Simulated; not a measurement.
# Geometry relaxation of CHBCl2

The run: geometry relaxation of CHBCl2. Method and program: RKS PBE-D4/def2-SVP.

Figures and captions count atoms from 1; the log counts them from 0 in places.

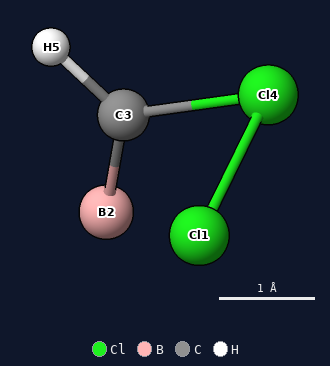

Figure 1. The structure as given in the input (ball-and-stick view, seen at a tilt; atoms are numbered from 1 in the order of the input).

Results in brief:

```json
{"quantity": "outcome", "value": "converged"}
{"quantity": "total energy", "value": "−26746.8426 eV"}
{"quantity": "mean-field energy", "value": "−26746.7119 eV"}
{"quantity": "dispersion energy", "value": "−0.1307 eV"}
{"quantity": "SCF solution under orbital rotations", "value": "stable"}
{"quantity": "largest force (length of the vector) at the end", "value": "0.035 eV/Å"}
{"quantity": "dipole moment", "value": "3.60 D"}
{"quantity": "hardware", "value": "2 threads of INTEL XEON PLATINUM @ 2.30GHz, 23 GiB of memory available, shared host"}
{"quantity": "wall time", "value": "7.5 s (CPU time 14 s)"}
{"quantity": "peak memory", "value": "0.16 GiB"}
```

Input:
```yaml
crystal:
  periodic: [false, false, false]
  atoms:
    - {symbol: Cl, position_ang: [0.054179, -1.023836, -2.408541]}
    - {symbol: B, position_ang: [-0.123848, -0.489718, 0.628234]}
    - {symbol: C, position_ang: [0.269918, 0.396438, -0.364044]}
    - {symbol: Cl, position_ang: [-0.759508, 0.716264, -1.721836]}
    - {symbol: H, position_ang: [1.209200, 0.933761, -0.367684]}
basis:
  gaussian: {orbitals: def2-SVP}
hamiltonian: {xc: pbe, dispersion: d4}
relax: {f_tol: 0.03, max_steps: 250}
```

Command:
```bash
dft run in.yaml --threads 2 --pin off --events-out ev --progress --plain --max-ram 4352MiB
```

Log:
```
Functional definition: PBE
  name "PBE"
  cite "Perdew, Burke & Ernzerhof, Phys. Rev. Lett. 77, 3865 (1996) doi:10.1103/PhysRevLett.77.3865"
  parent pbe
  parameter kappa = 0.804
  parameter beta = 0.06672455060314922
  exchange = pbe_x(kappa = kappa, mu = beta*pi^2/3)
  correlation = pbe_c(beta = beta)
760 factors; their error is unknown
mean field evaluation 1: about -26732.2084 eV, gradient 6.4e1 eV
mean field evaluation 2: about -26677.3444 eV, gradient 1.4e2 eV
mean field evaluation 4: about -26722.8028 eV, gradient 5.8e1 eV
mean field evaluation 8: about -26730.6225 eV, gradient 4.2e1 eV
mean field evaluation 16: about -26744.5735 eV, gradient 8.0e-2 eV
mean field evaluation 32: about -26742.4192 eV, gradient 7.5e0 eV
mean field -26744.57356724 eV, -982.8449504729 hartree, gradient 2.6e-5 eV, S^2 0.000000; 2 other end points of the search recorded, 0 dependent functions left out
the calculation of the forces begins
reference -26744.57359390 eV, -982.8449514529 hartree; 23, 23 occupied and 46, 46 virtual orbitals, 760 factors
relax step   1: F+E_penalty+E_count = -26744.72486683 eV  Δ(F+E_penalty+E_count) = +0.000e0 eV  max|allowed force component| = 4.355e0 eV/Å  Δτ_max = 0.0000 Å  (118 SCF iters, accepted)
these checks for a lower state are left out or cut short: starts, cluster_reference, orbital_swaps, neighbouring_geometries, increment
760 factors; their error is unknown
mean field -26745.90494410 eV, -982.8938776703 hartree, gradient 1.2e-5 eV, S^2 0.000000; 1 other end points of the search recorded, 0 dependent functions left out
the calculation of the forces begins
reference -26745.90497107 eV, -982.8938786614 hartree; 23, 23 occupied and 46, 46 virtual orbitals, 760 factors
relax step   2: F+E_penalty+E_count = -26746.05152268 eV  Δ(F+E_penalty+E_count) = -1.327e0 eV  max|allowed force component| = 2.613e0 eV/Å  Δτ_max = 0.1946 Å  (91 SCF iters, accepted)
these checks for a lower state are left out or cut short: starts, cluster_reference, orbital_swaps, neighbouring_geometries, increment
760 factors; their error is unknown
mean field evaluation 64: about -26746.2292 eV, gradient 1.8e0 eV
mean field -26746.47424903 eV, -982.9147992404 hartree, gradient 2.6e-5 eV, S^2 0.000000; 1 other end points of the search recorded, 0 dependent functions left out
the calculation of the forces begins
reference -26746.47427645 eV, -982.9148002483 hartree; 23, 23 occupied and 46, 46 virtual orbitals, 760 factors
relax step   3: F+E_penalty+E_count = -26746.61558027 eV  Δ(F+E_penalty+E_count) = -5.641e-1 eV  max|allowed force component| = 1.370e0 eV/Å  Δτ_max = 0.1984 Å  (55 SCF iters, accepted)
these checks for a lower state are left out or cut short: starts, cluster_reference, orbital_swaps, neighbouring_geometries, increment
760 factors; their error is unknown
mean field -26746.64126257 eV, -982.9209368748 hartree, gradient 1.6e-5 eV, S^2 0.000000; 0 other end points of the search recorded, 0 dependent functions left out
the calculation of the forces begins
reference -26746.64129081 eV, -982.9209379125 hartree; 23, 23 occupied and 46, 46 virtual orbitals, 760 factors
relax step   4: F+E_penalty+E_count = -26746.77673559 eV  Δ(F+E_penalty+E_count) = -1.612e-1 eV  max|allowed force component| = 8.806e-1 eV/Å  Δτ_max = 0.1990 Å  (40 SCF iters, accepted)
these checks for a lower state are left out or cut short: starts, cluster_reference, orbital_swaps, neighbouring_geometries, increment
760 factors; their error is unknown
mean field -26746.68949617 eV, -982.9227094270 hartree, gradient 4.3e-6 eV, S^2 0.000000; 0 other end points of the search recorded, 0 dependent functions left out
the calculation of the forces begins
reference -26746.68952448 eV, -982.9227104672 hartree; 23, 23 occupied and 46, 46 virtual orbitals, 760 factors
relax step   5: F+E_penalty+E_count = -26746.82192341 eV  Δ(F+E_penalty+E_count) = -4.519e-2 eV  max|allowed force component| = 4.908e-1 eV/Å  Δτ_max = 0.1071 Å  (35 SCF iters, accepted)
these checks for a lower state are left out or cut short: starts, cluster_reference, orbital_swaps, neighbouring_geometries, increment
760 factors; their error is unknown
mean field -26746.70011369 eV, -982.9230996136 hartree, gradient 1.4e-5 eV, S^2 0.000000; 0 other end points of the search recorded, 0 dependent functions left out
the calculation of the forces begins
reference -26746.70014193 eV, -982.9231006514 hartree; 23, 23 occupied and 46, 46 virtual orbitals, 760 factors
relax step   6: F+E_penalty+E_count = -26746.83115842 eV  Δ(F+E_penalty+E_count) = -9.235e-3 eV  max|allowed force component| = 3.245e-1 eV/Å  Δτ_max = 0.0978 Å  (41 SCF iters, accepted)
these checks for a lower state are left out or cut short: starts, cluster_reference, orbital_swaps, neighbouring_geometries, increment
760 factors; their error is unknown
mean field -26746.70581483 eV, -982.9233091265 hartree, gradient 3.9e-5 eV, S^2 0.000000; 0 other end points of the search recorded, 0 dependent functions left out
the calculation of the forces begins
reference -26746.70584349 eV, -982.9233101799 hartree; 23, 23 occupied and 46, 46 virtual orbitals, 760 factors
relax step   7: F+E_penalty+E_count = -26746.83471992 eV  Δ(F+E_penalty+E_count) = -3.561e-3 eV  max|allowed force component| = 1.387e-1 eV/Å  Δτ_max = 0.1293 Å  (36 SCF iters, accepted)
these checks for a lower state are left out or cut short: starts, cluster_reference, orbital_swaps, neighbouring_geometries, increment
760 factors; their error is unknown
mean field evaluation 96: about -26746.6999 eV, gradient 3.0e0 eV
mean field -26746.71069342 eV, -982.9234884115 hartree, gradient 2.4e-5 eV, S^2 0.000000; 0 other end points of the search recorded, 0 dependent functions left out
the calculation of the forces begins
reference -26746.71072197 eV, -982.9234894606 hartree; 23, 23 occupied and 46, 46 virtual orbitals, 760 factors
relax step   8: F+E_penalty+E_count = -26746.84104196 eV  Δ(F+E_penalty+E_count) = -6.322e-3 eV  max|allowed force component| = 7.458e-2 eV/Å  Δτ_max = 0.0877 Å  (34 SCF iters, accepted)
these checks for a lower state are left out or cut short: starts, cluster_reference, orbital_swaps, neighbouring_geometries, increment
760 factors; their error is unknown
mean field -26746.71144778 eV, -982.9235161337 hartree, gradient 1.5e-5 eV, S^2 0.000000; 0 other end points of the search recorded, 0 dependent functions left out
the calculation of the forces begins
reference -26746.71147637 eV, -982.9235171844 hartree; 23, 23 occupied and 46, 46 virtual orbitals, 760 factors
relax step   9: F+E_penalty+E_count = -26746.84203249 eV  Δ(F+E_penalty+E_count) = -9.905e-4 eV  max|allowed force component| = 4.162e-2 eV/Å  Δτ_max = 0.0126 Å  (34 SCF iters, accepted)
these checks for a lower state are left out or cut short: starts, cluster_reference, orbital_swaps, neighbouring_geometries, increment
760 factors; their error is unknown
mean field -26746.71179581 eV, -982.9235289237 hartree, gradient 1.5e-5 eV, S^2 0.000000; 0 other end points of the search recorded, 0 dependent functions left out
the calculation of the forces begins
reference -26746.71182445 eV, -982.9235299762 hartree; 23, 23 occupied and 46, 46 virtual orbitals, 760 factors
relax step  10: F+E_penalty+E_count = -26746.84240991 eV  Δ(F+E_penalty+E_count) = -3.774e-4 eV  max|allowed force component| = 4.282e-2 eV/Å  Δτ_max = 0.0098 Å  (35 SCF iters, accepted)
these checks for a lower state are left out or cut short: starts, cluster_reference, orbital_swaps, neighbouring_geometries, increment
760 factors; their error is unknown
mean field -26746.71185242 eV, -982.9235310039 hartree, gradient 1.2e-5 eV, S^2 0.000000; 0 other end points of the search recorded, 0 dependent functions left out
the calculation of the forces begins
reference -26746.71188108 eV, -982.9235320572 hartree; 23, 23 occupied and 46, 46 virtual orbitals, 760 factors
relax step  11: F+E_penalty+E_count = -26746.84253387 eV  Δ(F+E_penalty+E_count) = -1.240e-4 eV  max|allowed force component| = 2.859e-2 eV/Å  Δτ_max = 0.0062 Å  (35 SCF iters, accepted)
760 factors; their error is unknown
mean field evaluation 128: about -26739.6334 eV, gradient 3.8e1 eV
mean field evaluation 160: about -26746.4916 eV, gradient 3.4e0 eV
```

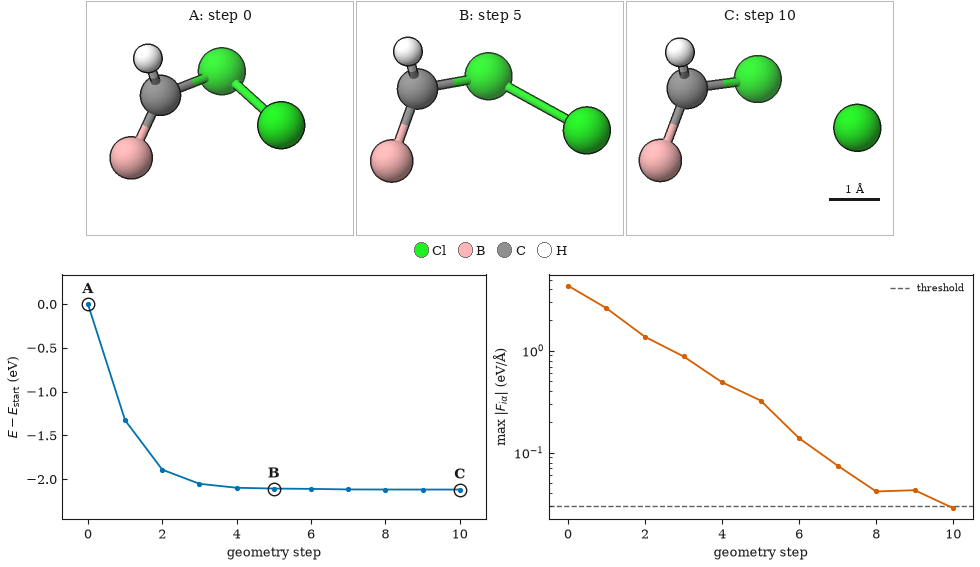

Figure 2. Frames of the relaxation (ball-and-stick view, seen at a tilt) above the curves, on which the letters mark them (the first geometry is step 0 here and step 1 in the log).

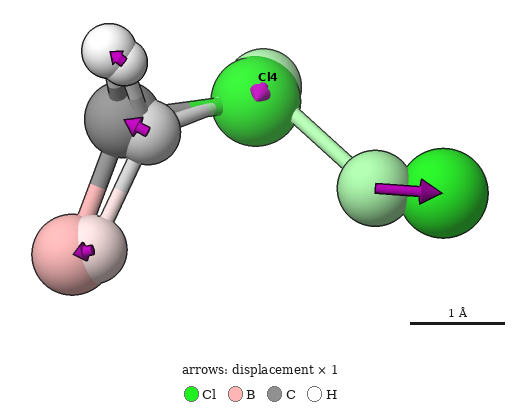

Figure 3. Start (faint) and end (solid) with the displacements as pink arrows, at true length (ball-and-stick view, seen at a tilt). The two geometries are laid on each other by the best rigid fit. The energy falls by 2.118 eV in 10 geometry steps. The largest force component goes from 4.4 to 0.029 eV/Å. The atom that moves furthest after the best rigid fit is Cl1 (0.73 Å). Largest moves by element: Cl 0.73 Å, C 0.30 Å, B 0.24 Å, H 0.20 Å. Distances before and after: Cl1–Cl4 2.040 → 2.428 Å, B2–C3 1.387 → 1.546 Å, C3–Cl4 1.734 → 1.671 Å, C3–H5 1.082 → 1.108 Å. Among the angles that change: B2–C3–Cl4 120.6° → 111.2°, B2–C3–H5 124.5° → 128.6°. (Atoms are counted from 1 in the order of the input.)

```
mean field -26746.71185242 eV, -982.9235310039 hartree, gradient 1.2e-5 eV, S^2 0.000000; 2 other end points of the search recorded, 0 dependent functions left out
the calculation of the forces begins
reference -26746.71188108 eV, -982.9235320572 hartree; 23, 23 occupied and 46, 46 virtual orbitals, 760 factors
Total energy: -26746.84256253 eV, -982.9283345120 hartree
Atom 0 at    -0.060963    -1.318602    -3.060754 Å, force    -0.000559     0.004137     0.003874 eV/Å
Atom 1 at    -0.199589    -0.430847     0.850046 Å, force    -0.006061    -0.004947     0.003143 eV/Å
Atom 2 at     0.264476     0.634034    -0.170013 Å, force     0.021346     0.012526    -0.024786 eV/Å
Atom 3 at    -0.611704     0.533158    -1.589408 Å, force     0.013859    -0.001648     0.019519 eV/Å
Atom 4 at     1.257720     1.115166    -0.263742 Å, force    -0.028585    -0.010068    -0.001750 eV/Å
Dipole moment:     0.141979     0.734815     0.053096 e Å
```

Trajectory as extended XYZ (Å, eV, eV/Å), 11 frames, from step=1 to step=11:
```
5
Properties=species:S:1:pos:R:3:forces:R:3 step=1 energy=-26744.72487
Cl    0.0542   -1.0238   -2.4085    0.9803  -4.3554  -3.9892
B    -0.1238   -0.4897    0.6282   -1.0899  -2.0777   2.6095
C     0.2699    0.3964   -0.3640    0.0145   3.9212  -0.2647
Cl   -0.7595    0.7163   -1.7218   -0.6067   2.2149   1.8500
H     1.2092    0.9338   -0.3677    0.7018   0.2970  -0.2056
5
Properties=species:S:1:pos:R:3:forces:R:3 step=2 energy=-26746.05152
Cl    0.0548   -1.1339   -2.5691    0.3679  -1.9793  -1.9376
B    -0.1299   -0.5049    0.6742   -0.6184  -1.4037   1.3473
C     0.2329    0.5089   -0.2790   -0.3140   2.6125  -1.0960
Cl   -0.7492    0.7241   -1.6894    0.4058   0.7338   1.7963
H     1.2413    0.9387   -0.3705    0.1587   0.0367  -0.1100
5
Properties=species:S:1:pos:R:3:forces:R:3 step=3 energy=-26746.61558
Cl    0.0475   -1.2469   -2.7122    0.0135  -0.6198  -0.6635
B    -0.1300   -0.5440    0.6832   -0.1393  -0.1373   0.1862
C     0.1837    0.6680   -0.1711    0.3222   0.5965  -1.2518
Cl   -0.7186    0.7205   -1.6511    0.5548   0.1663   1.3702
H     1.2674    0.9353   -0.3827   -0.7513  -0.0056   0.3589
5
Properties=species:S:1:pos:R:3:forces:R:3 step=4 energy=-26746.77674
Cl    0.0022   -1.3126   -2.8945   -0.0829  -0.0790  -0.1385
B    -0.1379   -0.4832    0.7474   -0.1424  -0.1767   0.2084
C     0.2130    0.6837   -0.1614   -0.8806  -0.1782  -0.5273
Cl   -0.6701    0.6582   -1.6144    0.3264  -0.0178   0.4814
H     1.2428    0.9868   -0.3109    0.7795   0.4517  -0.0239
5
Properties=species:S:1:pos:R:3:forces:R:3 step=5 energy=-26746.82192
Cl   -0.0447   -1.3521   -2.9823   -0.0635   0.0743   0.0216
B    -0.1458   -0.4733    0.7782   -0.0770  -0.0702   0.0995
C     0.2241    0.6780   -0.1595   -0.4908  -0.1984  -0.3138
Cl   -0.6297    0.6218   -1.6161    0.2411  -0.0789   0.2321
H     1.2460    1.0585   -0.2542    0.3901   0.2732  -0.0394
5
Properties=species:S:1:pos:R:3:forces:R:3 step=6 energy=-26746.83116
Cl   -0.0991   -1.3502   -3.0373    0.0497  -0.0098  -0.0401
B    -0.1695   -0.4634    0.8273   -0.0431  -0.1293   0.1052
C     0.2517    0.6255   -0.1706    0.0941   0.3245  -0.1034
Cl   -0.5569    0.5712   -1.6260   -0.1976  -0.0746  -0.0504
H     1.2238    1.1499   -0.2272    0.0970  -0.1108   0.0887
5
Properties=species:S:1:pos:R:3:forces:R:3 step=7 energy=-26746.83472
Cl   -0.0445   -1.2909   -3.1183   -0.0058  -0.0344   0.0497
B    -0.1940   -0.3799    0.9229   -0.0387  -0.0256  -0.0493
C     0.2507    0.6264   -0.1689    0.1387  -0.0784  -0.0263
Cl   -0.6179    0.4977   -1.5871   -0.0404   0.0691  -0.0027
H     1.2558    1.0795   -0.2824   -0.0537   0.0692   0.0286
5
Properties=species:S:1:pos:R:3:forces:R:3 step=8 energy=-26746.84104
Cl   -0.0718   -1.3296   -3.0622    0.0059   0.0220   0.0071
B    -0.1862   -0.4385    0.8581    0.0121   0.0516  -0.0746
C     0.2577    0.6309   -0.1728   -0.0513  -0.0040   0.0240
Cl   -0.5953    0.5479   -1.6060   -0.0098  -0.0524   0.0366
H     1.2456    1.1221   -0.2510    0.0432  -0.0172   0.0068
5
Properties=species:S:1:pos:R:3:forces:R:3 step=9 energy=-26746.84203
Cl   -0.0649   -1.3219   -3.0591    0.0046  -0.0072  -0.0073
B    -0.1880   -0.4334    0.8558   -0.0039   0.0263  -0.0416
C     0.2562    0.6344   -0.1733   -0.0003  -0.0197   0.0278
Cl   -0.6047    0.5415   -1.6010    0.0012  -0.0017   0.0327
H     1.2514    1.1123   -0.2563   -0.0016   0.0023  -0.0116
5
Properties=species:S:1:pos:R:3:forces:R:3 step=10 energy=-26746.84241
Cl   -0.0637   -1.3214   -3.0610    0.0031   0.0010   0.0026
B    -0.1953   -0.4324    0.8504   -0.0077  -0.0009  -0.0039
C     0.2616    0.6355   -0.1698    0.0098   0.0051  -0.0364
Cl   -0.6083    0.5357   -1.5939    0.0188   0.0032   0.0428
H     1.2557    1.1155   -0.2595   -0.0240  -0.0085  -0.0051
5
Properties=species:S:1:pos:R:3:forces:R:3 step=11 energy=-26746.84253
Cl   -0.0610   -1.3186   -3.0608   -0.0006   0.0041   0.0039
B    -0.1996   -0.4308    0.8500   -0.0061  -0.0049   0.0031
C     0.2645    0.6340   -0.1700    0.0213   0.0125  -0.0248
Cl   -0.6117    0.5332   -1.5894    0.0139  -0.0016   0.0195
H     1.2577    1.1152   -0.2637   -0.0286  -0.0101  -0.0018
```

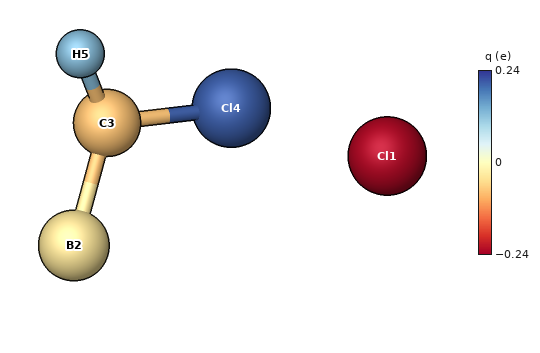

Figure 4. Mulliken charges, as the colour of each atom (ball-and-stick view, seen on its broad side; atoms are numbered from 1 in the order of the input). By element: Cl −0.23 to +0.21, B −0.03, C −0.07 and H +0.13 e.

Hardware: 2 threads of Intel Xeon Platinum 8581C. The machine was shared, and the program was a development build.
